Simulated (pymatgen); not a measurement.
# Sr₂Ti₂O₅ seen with X-rays and with neutrons

Sr₂Ti₂O₅, orthorhombic, space group Cmmm (No. 65), with a = 7.815 Å, b = 7.951 Å and c = 3.940 Å (computed by DFT). Both patterns were computed from this one structure by kinematic theory, for Cu Kα₁ radiation (1.5406 Å) and neutrons of 2.41 Å (nuclear scattering alone). The axis d doesn’t depend on the wavelength, so lines of the same planes stand at the same place.

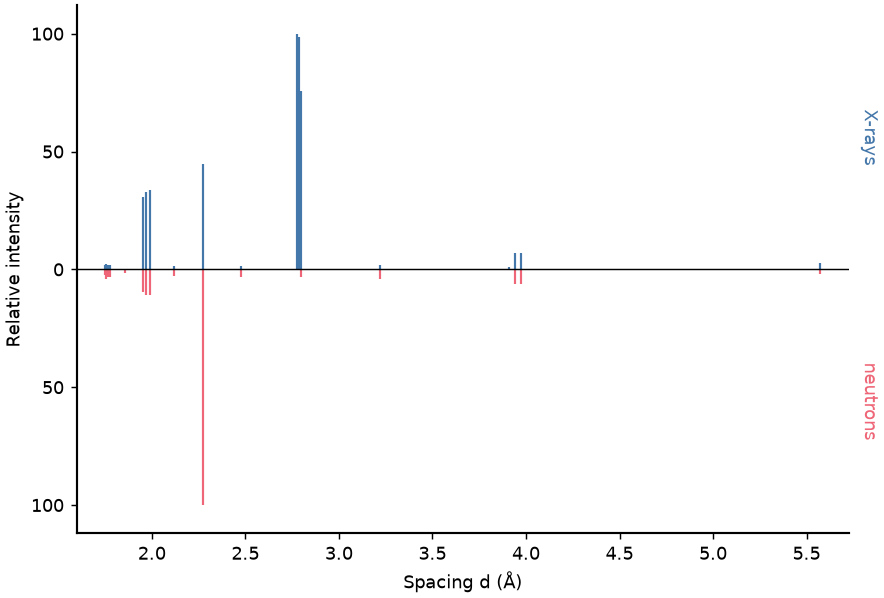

In the range that both cover, (201) (d = 2.775 Å) is the strongest line with X-rays and (221) (d = 2.275 Å) with neutrons. (221) goes from 45 % with X-rays to 100 % with neutrons. (021) goes from 76 % with X-rays to 3 % with neutrons. X-rays scatter from electrons, so Sr with 38 of them outweighs O with 8, and the atoms' scattering falls off towards small d. Neutrons scatter from nuclei, without such a fall-off, and with scattering lengths that have nothing to do with the number of electrons: 7.0 fm for Sr, −3.4 fm for Ti and 5.8 fm for O. The negative sign of Ti means a phase opposite to that of the other nuclei. Both patterns are scaled to their strongest line in the range shown, and some weak lines are left out. Whether Sr₂Ti₂O₅ takes this structure at room conditions isn't tested here.

Measured cost of the runs behind these results (pymatgen, Sr2Ti2O5), all on 1 thread of Arm Neoverse V1, shared host:

| run | wall time |
| --- | --- |
| X-ray powder pattern | 1.6 s |
| neutron powder pattern | 1.6 s |
